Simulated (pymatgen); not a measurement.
# NaGaSi₂O₆: X-ray and neutron lines compared

NaGaSi₂O₆ in the monoclinic space group C2/c, with a = 9.640 Å, b = 8.928 Å, c = 5.155 Å and β = 109.7°. The two patterns below are simulations from the same structure, for Co Kα radiation (1.7903 Å) and neutrons of 2.52 Å (without magnetic scattering). The axis Q = 4π sin θ/λ doesn’t depend on the wavelength, so lines of the same planes stand at the same place.

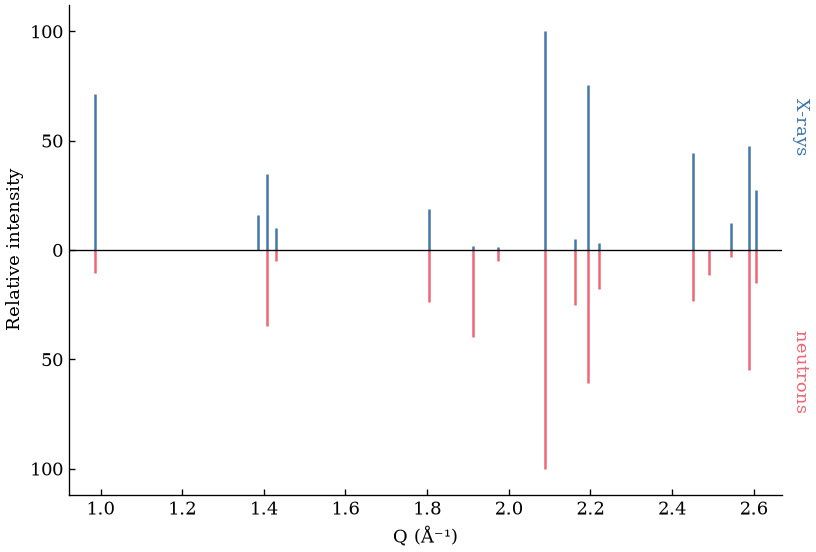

(221̄), at d = 3.007 Å, is the strongest line with both in the range shown. (021) goes from 2 % with X-rays to 40 % with neutrons. (110) goes from 71 % with X-rays to 10 % with neutrons. X-rays scatter from electrons, so Ga with 31 of them outweighs O with 8, and the atoms' scattering falls off towards high Q. Neutrons scatter from nuclei, without such a fall-off, and with scattering lengths that have nothing to do with the number of electrons: 7.3 fm for Ga, 4.1 fm for Si, 3.6 fm for Na and 5.8 fm for O. Both patterns are scaled to their strongest line in the range shown; lines under about 0.5 % are missing.

Measured cost of the runs behind these results (pymatgen, NaGaSi2O6), all on 1 thread of Arm Neoverse V1, shared host:

| run | wall time |
| --- | --- |
| X-ray powder pattern | 1.4 s |
| neutron powder pattern | 1.4 s |
